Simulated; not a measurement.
# SiP2 (singlet): one geometry, many settings at a displaced geometry (v1)

Aim: run SiP2 (singlet) at one geometry under a spread of methods and options, and see what each costs and gives.

The runs use an electronic-structure code, Gaussian basis; the settings change from run to run.

15 further runs of the same task are left out: 4 that didn't finish, 11 set aside as unsound or not needed. Runs told in other sessions of the task aren't counted.

## Step 1: The system

The geometry is a PBE0/def2-TZVP stationary point (not a proven minimum) with its atoms shifted at random (size 0.040 Å).

3 atoms, charge 0, spin multiplicity 1.

Atoms are counted from 1 here; the program's logs count them from 0.

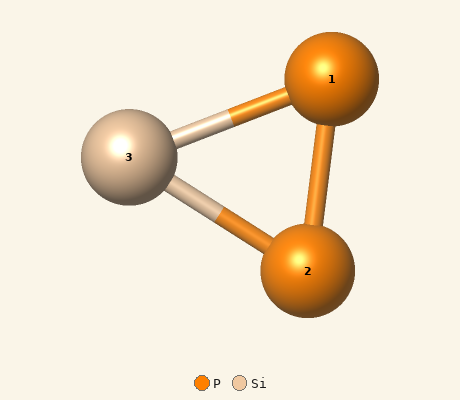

The geometry (phosphorus orange, silicon light orange); atoms are numbered from 1 in the order of the file.

## Step 2: HF/def2-mTZVP

Contents of in.yaml:

```yaml
crystal:
  periodic: [false, false, false]
  atoms:
    - {symbol: P, position_ang: [-0.014416, -1.033206, 0.633754]}
    - {symbol: P, position_ang: [-0.015249, 1.001239, 0.622601]}
    - {symbol: Si, position_ang: [0.032715, 0.035255, -1.385557]}
basis:
  gaussian: {orbitals: def2-mTZVP}
magnetization: {spin_polarized: false}
hamiltonian: {xc: hf}
output: {orbitals: {seedname: orbitals}}
```

On the command line:

```bash
$ dft run in.yaml --threads 1 --pin off --events-out ev --progress --plain --max-ram 2393MiB
```

Standard output:

```text
Functional definition: HF
  name "HF"
  cite "Fock, Z. Phys. 61, 126 (1930) doi:10.1007/BF01340294"
  parent pbe
  exchange = exact_x
  correlation = 0
527 factors; integrals over basis functions are off by at most 1.4e-3 eV
mean field evaluation 1: about -26404.8199 eV, gradient 8.5e0 eV
mean field evaluation 2: about -26404.8276 eV, gradient 8.5e0 eV
mean field evaluation 4: about -26405.2735 eV, gradient 1.7e0 eV
mean field evaluation 8: about -26405.2924 eV, gradient 3.5e-2 eV
mean field evaluation 16: about -26405.2924 eV, gradient 1.7e-5 eV
mean field -26405.29243392 eV, -970.3765987964 hartree, gradient 1.7e-5 eV, S^2 0.000000; 0 other end points of the search recorded, 0 dependent functions left out
reference -26405.29243392 eV, -970.3765987964 hartree; 22, 22 occupied and 44, 44 virtual orbitals, 527 factors
Total energy: -26405.29243392 eV, -970.3765987964 hartree
```

It took 0.54 s on 1 thread of Arm Neoverse V1, shared host.

## Step 3: CCSD(T) on UHF/cc-pVDZ

Contents of in.yaml:

```yaml
crystal:
  periodic: [false, false, false]
  atoms:
    - {symbol: P, position_ang: [-0.014416, -1.033206, 0.633754]}
    - {symbol: P, position_ang: [-0.015249, 1.001239, 0.622601]}
    - {symbol: Si, position_ang: [0.032715, 0.035255, -1.385557]}
basis:
  gaussian: {orbitals: cc-pVDZ, point_charges: [{charge: 0.50, position_ang: [4.238, 0.115, 0.388]}]}
magnetization: {spin_polarized: true, initial_magnetization: 0}
correlation: {method: ccsd_t, electrons: outside_noble_gas}
accuracy: high
output: {forces: true}
```

Same command.

Standard output (excerpt; [...] marks lines left out):

```text
Functional definition: HF
  name "HF"
  cite "Fock, Z. Phys. 61, 126 (1930) doi:10.1007/BF01340294"
  parent pbe
[...]
1153 factors; integrals over basis functions are off by at most 3.6e-9 eV
[...]
mean field -26405.52341534 eV, -970.3850872073 hartree, gradient 9.9e-9 eV, S^2 0.000000; 11 other end points of the search recorded, 0 dependent functions left out
determinant -26405.52341534 eV, -970.3850872073 hartree, with singles and doubles -26414.46493792 eV, -970.7136821011 hartree
determinant -26404.24586736 eV, -970.3381381847 hartree, with singles and doubles -26412.68964736 eV, -970.6484413764 hartree
determinant -26403.39092486 eV, -970.3067196273 hartree, with singles and doubles -26412.10432075 eV, -970.6269310203 hartree
determinant -26403.33912506 eV, -970.3048160198 hartree, with singles and doubles -26411.79593058 eV, -970.6155978906 hartree
determinant -26402.70194903 eV, -970.2814002327 hartree, with singles and doubles -26411.51929709 eV, -970.6054317973 hartree
15 core orbitals not correlated: weight in the atoms' cores, before any rotation towards them, 1.000 or more for the frozen orbitals, at most 0.000 for the correlated occupied ones
reference -26405.52341534 eV, -970.3850872073 hartree; 7, 7 occupied and 32, 32 virtual orbitals, 1153 factors
second order -8.19289948 eV of doubles, -0.00000000 eV of singles
cycle   1  -8.94111055 eV  change    4.1e-4 eV  update   6.8e-4
[...]
cycle  20  -8.94110794 eV  change  -5.9e-10 eV  update   1.5e-9
perturbative correction -0.51415951 eV, -0.0188950137 hartree
[...]
Total energy: -26414.97868280 eV, -970.7325618772 hartree
Atom 0 at    -0.014416    -1.033206     0.633754 Å, force     0.008314    -1.474577    -0.151474 eV/Å
Atom 1 at    -0.015249     1.001239     0.622601 Å, force    -0.003355     1.811661     0.517944 eV/Å
Atom 2 at     0.032715     0.035255    -1.385557 Å, force    -0.021210    -0.338646    -0.379924 eV/Å
Dipole moment:    -0.127686    -0.001559    -0.078395 e Å
```

Wall time 30 s (1 thread of Arm Neoverse V1, shared host); peak memory 0.27 GiB.

From the report: ⟨S²⟩ of the determinant 0.000 (pure singlet: 0.00); correlation -9.4553 eV; T1 0.018; largest double amplitude 0.11.

## Step 4: BCCD(T)/6-31G*

Contents of in.yaml:

```yaml
crystal:
  periodic: [false, false, false]
  atoms:
    - {symbol: P, position_ang: [-0.014416, -1.033206, 0.633754]}
    - {symbol: P, position_ang: [-0.015249, 1.001239, 0.622601]}
    - {symbol: Si, position_ang: [0.032715, 0.035255, -1.385557]}
basis:
  gaussian: {orbitals: "6-31G*"}
magnetization: {spin_polarized: true, initial_magnetization: 0}
hamiltonian: {xc: {name: r2SCAN}}
correlation: {method: bccd_t, electrons: valence}
accuracy: high
scf: {omitted_lower_state_checks: [cluster_reference]}
```

Launched as before.

Standard output (excerpt; [...] marks lines left out):

```text
Functional definition: r2SCAN
  name "r2SCAN"
  cite "Furness, Kaplan, Ning, Perdew & Sun, J. Phys. Chem. Lett. 11, 8208 (2020) doi:10.1021/acs.jpclett.0c02405"
  cite "Furness, Kaplan, Ning, Perdew & Sun, J. Phys. Chem. Lett. 11, 9248 (2020) doi:10.1021/acs.jpclett.0c03077"
  parent r2scan
[...]
1072 factors; integrals over basis functions are off by at most 4.1e-9 eV
[...]
mean field -26450.64745184 eV, -972.0433649625 hartree, gradient 2.1e-8 eV, S^2 0.000000; 5 other end points of the search recorded, 0 dependent functions left out
15 core orbitals not correlated: weight in the atoms' cores, before any rotation towards them, 1.000 or more for the frozen orbitals, at most 0.000 for the correlated occupied ones
reference -26403.41720565 eV, -970.3076854288 hartree; 7, 7 occupied and 35, 35 virtual orbitals, 1072 factors
second order -8.24066720 eV of doubles, -0.24157494 eV of singles
cycle   1  -8.42647315 eV  change    5.0e-2 eV  update   1.0e-1
[...]
cycle  23  -8.84068358 eV  change   1.4e-10 eV  update  8.0e-10
perturbative correction -0.52095971 eV, -0.0191449162 hartree
Total energy: -26412.77884894 eV, -970.6517194741 hartree
Checks for a lower state left out: cluster_reference
```

Wall time 37 s (1 thread of Arm Neoverse V1, shared host); peak memory 0.3 GiB.

From the report: ⟨S²⟩ of the determinant 0.000 (pure singlet: 0.00); correlation -9.3616 eV; largest double amplitude 0.12.

## Step 5: BCCD on UHF/cc-pVDZ

Contents of in.yaml:

```yaml
crystal:
  periodic: [false, false, false]
  atoms:
    - {symbol: P, position_ang: [-0.014416, -1.033206, 0.633754]}
    - {symbol: P, position_ang: [-0.015249, 1.001239, 0.622601]}
    - {symbol: Si, position_ang: [0.032715, 0.035255, -1.385557]}
basis:
  gaussian: {orbitals: cc-pVDZ}
magnetization: {spin_polarized: true, initial_magnetization: 0}
correlation: {method: bccd, electrons: outside_noble_gas}
output: {forces: true}
```

Launched as before.

Standard output (excerpt; [...] marks lines left out):

```text
Functional definition: HF
  name "HF"
  cite "Fock, Z. Phys. 61, 126 (1930) doi:10.1007/BF01340294"
  parent pbe
[...]
570 factors; integrals over basis functions are off by at most 1.2e-3 eV
[...]
mean field -26405.56903552 eV, -970.3867637178 hartree, gradient 5.0e-6 eV, S^2 0.000000; 10 other end points of the search recorded, 0 dependent functions left out
determinant -26405.56903552 eV, -970.3867637178 hartree, with singles and doubles -26414.50776726 eV, -970.7152560502 hartree
determinant -26404.21609937 eV, -970.3370442314 hartree, with singles and doubles -26412.65774942 eV, -970.6472691487 hartree
determinant -26403.37432567 eV, -970.3061096183 hartree, with singles and doubles -26412.09318553 eV, -970.6265218085 hartree
determinant -26403.29085627 eV, -970.3030421744 hartree, with singles and doubles -26411.75410378 eV, -970.6140607839 hartree
determinant -26402.66963290 eV, -970.2802126369 hartree, with singles and doubles -26411.50246909 eV, -970.6048133798 hartree
15 core orbitals not correlated: weight in the atoms' cores, before any rotation towards them, 1.000 or more for the frozen orbitals, at most 0.000 for the correlated occupied ones
reference -26405.56903552 eV, -970.3867637178 hartree; 7, 7 occupied and 32, 32 virtual orbitals, 570 factors
second order -8.19367821 eV of doubles, -0.00000000 eV of singles
cycle   1  -8.91615060 eV  change    2.3e-2 eV  update   5.8e-3
[...]
cycle  15  -8.91941536 eV  change    1.9e-8 eV  update   2.2e-8
[...]
the multipliers restart with 30 DIIS vectors
Total energy: -26414.48845088 eV, -970.7145461866 hartree
Atom 0 at    -0.014416    -1.033206     0.633754 Å, force     0.007795    -1.075656    -0.305424 eV/Å
Atom 1 at    -0.015249     1.001239     0.622601 Å, force    -0.009511     1.422184     0.370145 eV/Å
Atom 2 at     0.032715     0.035255    -1.385557 Å, force     0.001716    -0.346528    -0.064721 eV/Å
Dipole moment:     0.001528     0.005365    -0.064804 e Å
```

Wall time 49 s (1 thread of Arm Neoverse V1, shared host).

From the report: ⟨S²⟩ of the determinant 0.000 (pure singlet: 0.00); correlation -8.9194 eV; largest double amplitude 0.11.

## Step 6: The runs in one table

```
                                         level         correlated  functions  energy (eV)    time
                                 HF/def2-mTZVP                            66  -26405.2924  0.54 s
CCSD(T) on UHF/cc-pVDZ (beside a point charge)  outside noble gas         54  -26414.9787    30 s
           BCCD(T)/6-31G* (on r2SCAN orbitals)            valence         57  -26412.7788    37 s
                           BCCD on UHF/cc-pVDZ  outside noble gas         54  -26414.4885    49 s
```

## Step 7: Results

| quantity | value |
| --- | --- |
| runs | 4 |
| quickest | HF/def2-mTZVP, 0.54 s |
| slowest | BCCD on UHF/cc-pVDZ, 49 s |

What this shows: Total energies in different bases, with other cores or another treatment of relativity can't be set against each other. BCCD on UHF/cc-pVDZ took 91 times as long as HF/def2-mTZVP; the jobs differ in more than the method.
